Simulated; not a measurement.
SrCd2Sb2: single-point calculation

The run: single-point calculation of SrCd2Sb2 (P-3m1, 5 atoms in the cell). Method and program: DFT LDA, scalar-relativistic, plane waves, PAW, no spin polarisation.

The structure derives from an entry of the Crystallography Open Database. Figures and captions count atoms from 1; the log counts them from 0 in places.

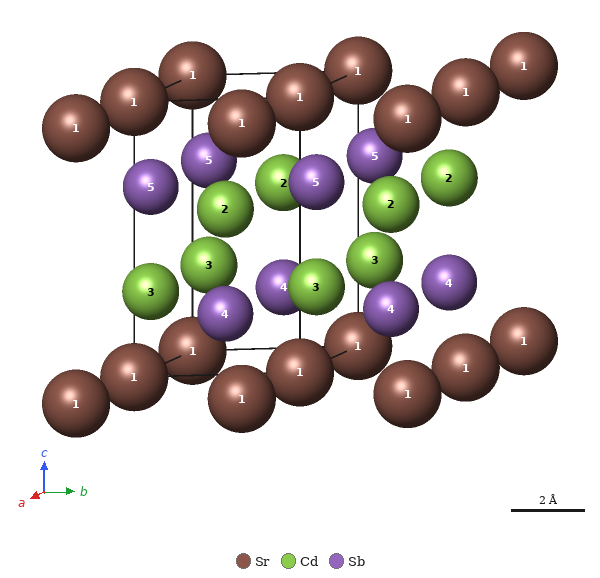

Figure 1. The structure (spheres-only view of the cell of the calculation, repeated 2 × 2 × 1, seen slightly off an axis; atoms are numbered from 1 in the order of the input). An atom can appear more than once, as a periodic image.

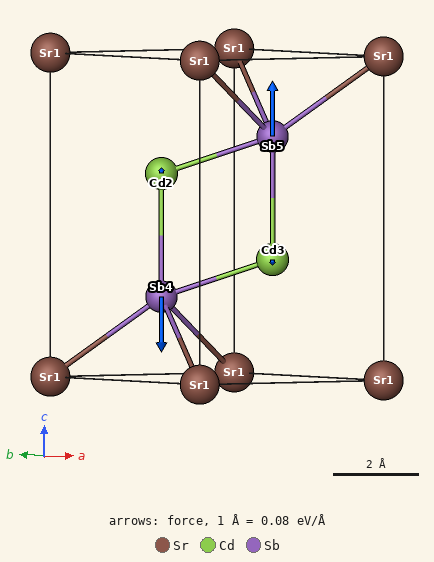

Figure 2. Forces on the atoms as blue arrows (ball-and-stick view of the cell of the calculation, seen at an oblique angle; atoms are numbered from 1 in the order of the input). The largest act on Sb4, Sb5 (0.11 eV/Å). The geometry is not a stationary point of this energy.

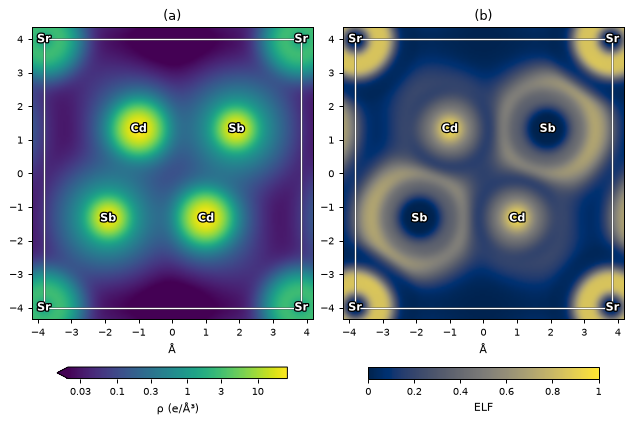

Figure 3. (a) valence charge density (pseudo); (b) electron localisation function on the (110) plane of the conventional cell. Atoms in the plane: Sr, Cd and Sb. Cd–Sb (2.81 Å): ρ is about 0.32 e/Å³ halfway; the ELF is about 0.45 at the midpoint. Sr–Sb (3.28 Å): ρ at the midpoint is about 0.15 e/Å³; the ELF peaks at about 0.65 in the valence shell of Sb, 1.4 Å from its nucleus, and drops to about 0.10 between the two atoms (a largely ionic contact). Cd–Sb (2.91 Å): the density is about 0.27 e/Å³ at the midpoint; the ELF is about 0.40 at the midpoint. Away from the nuclei the density in this plane falls to 0.01 e/Å³ at its lowest. The strong features right at Sr and Cd lie inside the PAW spheres (semicore, d or f shells) and say nothing about bonding. The fields are those of the smooth PAW valence density.

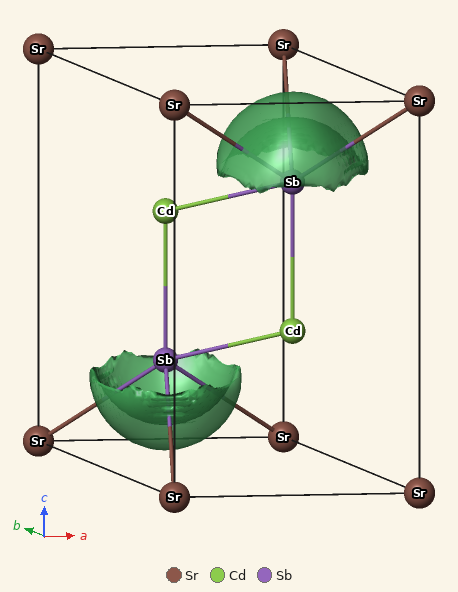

Figure 4. Isosurface of the ELF at 0.6 (green), seen at an oblique angle. Only the valence region is drawn (cores and ρ < 0.01 e/Å³ removed). Sticks mark near contacts. The outline is the cell set on symmetry axes. Profiles from the grid: Cd–Sb (2.81 Å): the ELF is about 0.45 at the midpoint. Sr–Sb (3.28 Å): the ELF peaks at about 0.65 in the valence shell of Sb, 1.4 Å from its nucleus, and drops to about 0.10 between the two atoms (a largely ionic contact).

The input that produced these results follows, with the program's output.

Input file:
```yaml
crystal:
  lattice:
    - [4.6128709859, 0.0, 0.0]
    - [-2.306435493, 3.9948634582, 0.0]
    - [0.0, 0.0, 7.6623225424]
  atoms:
    - { symbol: Sr, position: [0.0, 0.0, 0.0] }
    - { symbol: Cd, position: [0.3333333333, 0.6666666667, 0.6308] }
    - { symbol: Cd, position: [0.6666666667, 0.3333333333, 0.3692] }
    - { symbol: Sb, position: [0.3333333333, 0.6666666667, 0.2508] }
    - { symbol: Sb, position: [0.6666666667, 0.3333333333, 0.7492] }
basis:
  ecutwfc: 420
  fft_grid_basis: typed
kpoints:
  mp_grid: { grid: [9, 9, 6] }
hamiltonian:
  xc: lda
  pseudopotentials: { kind: paw }
scf:
  occupations: { method: gaussian, width: 0.05 }
output:
  forces: true
  stress: true
  eigenvalues: true
  bader: true
  write_density: true
  volumetric_format: npy
  elf: true
```

Launch command:
```bash
dft run input.yaml --threads 2 --pin off --max-ram 4096MiB --backend cpu --events-out ev --progress --plain --runs-dir out
```

Log:
```
Engine: dft, aarch64-unknown-linux-gnu
Pseudopotentials: kind: paw
Pseudopotential: Sr, paw, valence charge 10, recommended cutoff 420 eV (normal), Sr.paw
Pseudopotential: Cd, paw, valence charge 20, recommended cutoff 420 eV (normal), Cd.paw
Pseudopotential: Sb, paw, valence charge 15, recommended cutoff 420 eV (normal), Sb.paw
Functional definition: SPW92
  exchange = slater_x
  correlation = pw_c
Crystal: 5 atoms, lattice volume = 141.200 Å³
Basis set: ecut = 420 eV, 2779 PW (Γ)
Bands: 48, of which v1, the nominal top of the filled ones, is band 40 counted from 1 (39 counted from 0)
Symmetry: 12 space group operations
Space group: P-3m1 (ITA 164), of the structure as read, at distance tolerance 5.2e-5 Å
k-points: 62 of 486
Non-local potential: Sr, projectors of the file, l = 0: 3, l = 1: 2, l = 2: 2
Non-local potential: Cd, projectors of the file, l = 0: 3, l = 1: 2, l = 2: 2, l = 3: 1
Non-local potential: Sb, projectors of the file, l = 0: 2, l = 1: 2, l = 2: 2, l = 3: 2
PAW form: soft (Blöchl's): semilocal exchange-correlation on the pseudo side does not see the compensation charge
PAW frozen core: Sr, regenerated for the run's functional, and the local potential with it (the file was generated under x = pbe(κ = 0.804, μ = 0.2195149727645171), c = pbe(β = 0.06672455060314922))
PAW frozen core: Cd, regenerated for the run's functional, and the local potential with it (the file was generated under x = pbe(κ = 0.804, μ = 0.2195149727645171), c = pbe(β = 0.06672455060314922))
PAW frozen core: Sb, regenerated for the run's functional, and the local potential with it (the file was generated under x = pbe(κ = 0.804, μ = 0.2195149727645171), c = pbe(β = 0.06672455060314922))
PAW one-centre angular grid: Sr, 110 points (default); XC on 64 Gauss nodes
PAW one-centre angular grid: Cd, 590 points (default); XC on 64 Gauss nodes
PAW one-centre angular grid: Sb, 590 points (default); XC on 64 Gauss nodes
Initial density: superposition of atomic densities (neutral atoms: chi_scale 0, normalization atom), corrected by the library's trained network
Initial wavefunctions: pseudopotential atomic-orbital guess
Functional: x = slater, c = lda
SCF iter   1: F=—  HF=-32354.348666 eV  |F-HF|=—  |Δ(HF+E_count)|=         —  Δρ=7.62e-3  dr2=6.72e-2  ethr=1.77e-3  ⟨swp⟩=8.8  Hψ=13326  notcnv=0  defer=5
preconditioner: auto → Resta (q_TF=auto, 2.482 Å⁻¹)  ε∞=4.1  [insulator: Δε(μ)=0.148 eV  Ē_g=11.541 eV  σ=0.050 eV  W_gap=0.63  n_scr=36 (ndim 8)  ℏωp=20.3 eV  f_vac=0.039  D(μ)=0.27/eV (n_scr^D=0)  ε∞_Penn≈4.1]
SCF iter   2: F=—  HF=-32354.334962 eV  |F-HF|=—  |Δ(HF+E_count)|=   1.37e-2  Δρ=2.91e-3  dr2=6.84e-3  ethr=8.41e-5  ⟨swp⟩=2.1  Hψ=4807  notcnv=0  defer=121
SCF iter   3: F=—  HF=-32354.333710 eV  |F-HF|=—  |Δ(HF+E_count)|=   1.25e-3  Δρ=9.25e-4  dr2=9.03e-4  ethr=8.55e-6  ⟨swp⟩=2.5  Hψ=4776  notcnv=0  defer=121
SCF iter   4: F=—  HF=-32354.333640 eV  |F-HF|=—  |Δ(HF+E_count)|=   7.09e-5  Δρ=1.61e-4  dr2=6.91e-5  ethr=1.13e-6  ⟨swp⟩=2.0  Hψ=3085  notcnv=0  defer=121
SCF iter   5: F=—  HF=-32354.333647 eV  |F-HF|=—  |Δ(HF+E_count)|=   7.36e-6  Δρ=6.95e-5  dr2=7.57e-6  ethr=8.64e-8  ⟨swp⟩=2.8  Hψ=4659  notcnv=0  defer=121
SCF iter   6: F=—  HF=-32354.333648 eV  |F-HF|=—  |Δ(HF+E_count)|=   8.43e-7  Δρ=2.60e-5  dr2=1.18e-6  ethr=9.46e-9  ⟨swp⟩=2.3  Hψ=4452  notcnv=0  defer=121
SCF iter   7: F=—  HF=-32354.333648 eV  |F-HF|=—  |Δ(HF+E_count)|=   1.27e-7  Δρ=6.58e-6  dr2=1.28e-7  ethr=1.47e-9  ⟨swp⟩=2.0  Hψ=5136  notcnv=0  defer=121
SCF iter   8: F=-32354.333648 eV  HF=-32354.333648 eV  |F-HF|=1.14e-9  |Δ(HF+E_count)|=   1.21e-8  Δρ=1.60e-6  dr2=7.46e-9  ethr=1.25e-10  ⟨swp⟩=10.1  Hψ=11709  notcnv=0
SCF 1 converged in 8 iterations: F = -32354.333648 eV  dr2 = 7.46e-9
  greatest PAW one-centre occupation: 1.000 electrons in one spin orbital (limit 2), on the Cd atom at site 2 (counted from 0), in its partial waves of l = 0
SCF converged after 8 iterations
Free energy (F): -32354.333648 eV
Harris-Foulkes:  -32354.333648 eV  (|F-HF|=1.14e-9)
Internal energy: -32354.333336 eV  (E = F + TS)
E sigma→0 (E₀):  -32354.333492 eV
Entropy (-TS):   -0.000312 eV (-0.062 meV/atom)
Fermi energy:    10.445431 eV
--- Per-component energies (eV) ---
  E_band       = -1347.655420
  E_kinetic    = 1677.738821
  E_local      = -12008.050482  (includes V_loc(G=0)·N_el)
  E_nonlocal   = 1020.798280
  E_hartree    = 5442.342211
  E_xc         = -801.155889
  E_vxc        = -803.023221  (∫ρ·V_xc dr)
  E_paw        = -19346.559368  (= ΣΔE_a)
  E_vpaw       = -2119.799967  (= ΣTr[D̂ρ^β])
  E_aug_tail   = 0.000016  (compensation charges beyond the density's cutoff)
  E_ewald      = -8342.391844
  E_core_change = 2.944920  (= ΣΔE_core)
  E_smearing   = -0.000312  (= −TS)
  E_closure    = 0.000000  (closes the sum)
  Σ components = -32354.333648   (vs F -32354.333648, Δ=0.00e0)
--- Forces (eV/Å), atoms counted from 1 ---
  atom   1  Sr    -0.00000000     0.00000000    -0.00000000
  atom   2  Cd    -0.00000000     0.00000000     0.01185494
  atom   3  Cd     0.00000000    -0.00000000    -0.01185494
  atom   4  Sb    -0.00000000     0.00000000    -0.10630751
  atom   5  Sb     0.00000000    -0.00000000     0.10630751
  max |Σ_I F_I| component: 4.16e-17 eV/Å
--- Stress (GPa, compression-positive) ---
        0.743718      -0.000000      -0.000000
       -0.000000       0.743718       0.000000
       -0.000000       0.000000       0.248574
  P = ⅓ Tr σ = 0.5787 GPa (5.787 kbar)
--- Band table (eV; the first three rows and the last of 62) ---
  k-point 0: bands = ["-92.4608", "-92.4603", "-53.6002", "-53.6002", "-53.5969", "-53.5969", "-53.5961", "-53.5924", "-25.2402", "-18.1294", "-18.1294", "-18.1291", "-18.1291", "-18.1101", "-18.1101", "-18.1027", "-18.1027", "-18.1017", "-18.1017", "-7.3881", "-7.2758", "-7.2758", "-0.3820", "0.0898", "1.1238", "1.1238", "1.1509", "1.1509", "1.3972", "1.3972", "1.4973", "1.6465", "1.6465", "2.0175", "5.3577", "9.0155", "9.0155", "10.1169", "10.4447", "10.4447", "10.6706", "11.0847", "12.1505", "12.5877", "12.5877", "13.5494", "13.5494", "14.0836"]
  k-point 1: bands = ["-92.4608", "-92.4603", "-53.6002", "-53.6002", "-53.5969", "-53.5969", "-53.5961", "-53.5924", "-25.2402", "-18.1295", "-18.1295", "-18.1289", "-18.1289", "-18.1102", "-18.1100", "-18.1027", "-18.1027", "-18.1017", "-18.1017", "-7.3883", "-7.2758", "-7.2758", "-0.3400", "0.0726", "1.1228", "1.1228", "1.1517", "1.1517", "1.3981", "1.3981", "1.4979", "1.6456", "1.6456", "1.9152", "5.5839", "9.0800", "9.0800", "9.5731", "10.2881", "10.2881", "10.4680", "11.6536", "12.3696", "12.6598", "12.6598", "13.5391", "13.5391", "14.3150"]
  k-point 2: bands = ["-92.4608", "-92.4603", "-53.6002", "-53.6002", "-53.5969", "-53.5969", "-53.5962", "-53.5924", "-25.2402", "-18.1297", "-18.1297", "-18.1288", "-18.1288", "-18.1103", "-18.1099", "-18.1025", "-18.1025", "-18.1019", "-18.1019", "-7.3889", "-7.2758", "-7.2758", "-0.2302", "0.0151", "1.1208", "1.1208", "1.1534", "1.1534", "1.3998", "1.3998", "1.5015", "1.6438", "1.6438", "1.7228", "6.1133", "8.6920", "9.2658", "9.2658", "9.9481", "9.9481", "10.4767", "11.7725", "12.6790", "12.6790", "13.2580", "13.8163", "13.8163", "14.5174"]
  k-point 61: bands = ["-92.4605", "-92.4605", "-53.6006", "-53.5995", "-53.5995", "-53.5965", "-53.5934", "-53.5934", "-25.2361", "-18.1294", "-18.1290", "-18.1290", "-18.1274", "-18.1090", "-18.1090", "-18.1019", "-18.1019", "-18.1019", "-18.1017", "-7.3549", "-7.3549", "-7.3458", "0.1504", "0.1504", "1.1978", "1.2800", "1.3362", "1.3362", "1.3701", "1.4296", "1.4296", "1.5740", "2.3742", "2.3742", "5.4583", "5.4583", "6.9465", "7.5935", "8.6051", "8.6051", "11.8847", "11.8847", "13.5547", "14.1827", "14.1827", "14.2544", "15.1490", "15.1490"]
--- Bader charges: 5 sites ---
  site symbol  charge [e]  shift [e]
     0     Sr      1.2929     0.0000
     1     Cd      0.1813     0.0001
     2     Cd      0.1813     0.0001
     3     Sb     -0.8278     0.0001
     4     Sb     -0.8278     0.0001
  estimated error of the sums over rays = 4.9e-4 e
```

Key numbers:

| quantity | value |
| --- | --- |
| outcome | converged |
| space group (tolerance 0.01 Å) | P-3m1 (164) |
| electrons treated | 80 |
| free energy | −32354.3336 eV |
| Fermi energy | 10.445 eV |
| gap on the k-point mesh | 0.02 eV |
| pressure | 0.58 GPa |
| largest force (length of the vector) | 0.106 eV/Å |
| hardware | 2 threads of Arm Neoverse V1, 112 GiB of memory available, shared host |
| wall time | 33 s (CPU time 65 s) |
| peak memory | 0.58 GiB |
